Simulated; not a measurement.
# Cs₂MnS₂: which moments are parallel?

Cs₂MnS₂, monoclinic, space group C2/c (No. 15). Collinear spins, LDA+U. Arrows show the moments; their direction in space is only a way to draw them. Other atoms are drawn small. Thin lines mark a cell that repeats in the calculation.

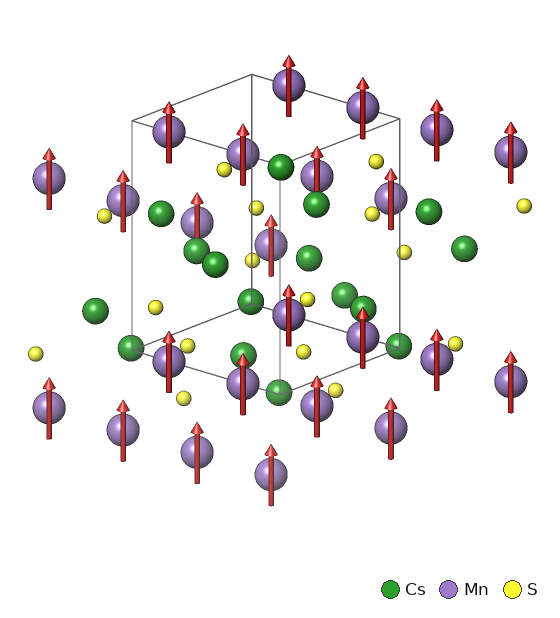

The Mn atoms carry 4.27 μB each, as the program attributes them to the atoms. All Mn moments point the same way: the order is ferromagnetic. One run doesn't tell whether another order has a lower energy.

Run time: 40 s on 4 threads of Arm Neoverse V2, shared host (SCF, LDA+U, spin-polarised, Cs2MnS2, 10 atoms, k-mesh 4×4×6, cutoff 420 eV).
